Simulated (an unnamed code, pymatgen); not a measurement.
# Lattice constants of NiSi₂: measured and computed

NiSi₂, cubic, space group Fm3̄m (No. 225); a = 5.406 Å, as measured (Kristall und Technik 8, 1125 (1973)). The cell and the atoms were relaxed at zero pressure with eight functionals in the unnamed code.

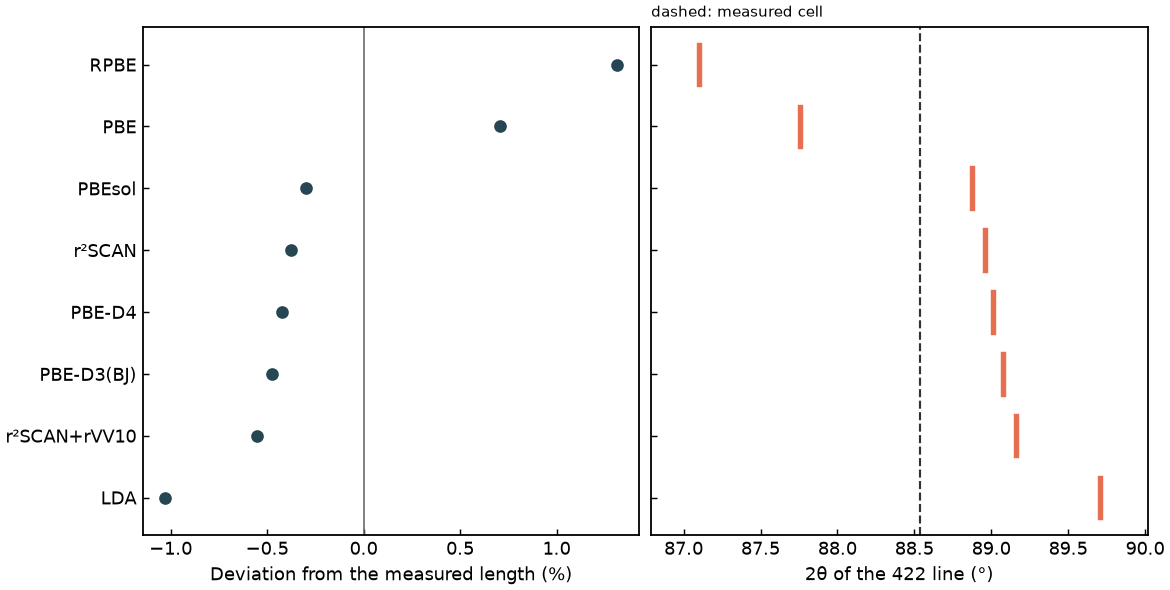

PBEsol comes closest to the measured volume (−0.9 %); LDA gives the smallest cell (−3.1 %) and RPBE the largest (+4.0 %). LDA, PBEsol and PBE follow in their usual order: LDA binds most strongly, PBE least. The dispersion correction in PBE-D3(BJ) makes the cell's volume 3.5 % smaller than with PBE alone. In a powder pattern that matters: with Cu Kα₁ radiation (1.5406 Å) the (422) line stands at 88.54° for the measured cell and between 87.10° and 89.71° for the computed ones, a smaller cell giving the larger angle. The computed cells leave out thermal expansion and zero-point motion, which usually make a real cell slightly larger; the temperature of the measurement isn't recorded.

```
  functional  a (Å)  volume (%)
    measured  5.406            
         LDA  5.350        −3.1
r²SCAN+rVV10  5.376        −1.6
  PBE-D3(BJ)  5.380        −1.4
      PBE-D4  5.383        −1.3
      r²SCAN  5.386        −1.1
      PBEsol  5.390        −0.9
         PBE  5.444        +2.1
        RPBE  5.477        +4.0
```

What the underlying runs cost (Si2Ni), all on 4 threads of Arm Neoverse V2, shared host:

| program | run | level | atoms | k-mesh | cutoff | wall time |
| --- | --- | --- | --- | --- | --- | --- |
| pymatgen | X-ray powder pattern | – | – | – | – | 1.4 s |
| unnamed code | cell relaxation | PBE, spin-polarised | 3 | 11×11×11 | 420 eV | 7 s |
| unnamed code | cell relaxation | LDA, spin-polarised | 3 | 11×11×11 | 420 eV | 6.5 s |
| unnamed code | cell relaxation | PBEsol, spin-polarised | 3 | 11×11×11 | 420 eV | 5.3 s |
| unnamed code | cell relaxation | PBE-D3(BJ), spin-polarised | 3 | 11×11×11 | 420 eV | 6.5 s |
| unnamed code | cell relaxation | PBE-D4, spin-polarised | 3 | 11×11×11 | 420 eV | 5.7 s |
| unnamed code | cell relaxation | RPBE, spin-polarised | 3 | 11×11×11 | 420 eV | 6.8 s |
| unnamed code | cell relaxation | r2SCAN, spin-polarised | 3 | 11×11×11 | 500 eV | 13 s |
| unnamed code | cell relaxation | r2SCAN+rVV10, spin-polarised | 3 | 11×11×11 | 500 eV | 18 s |
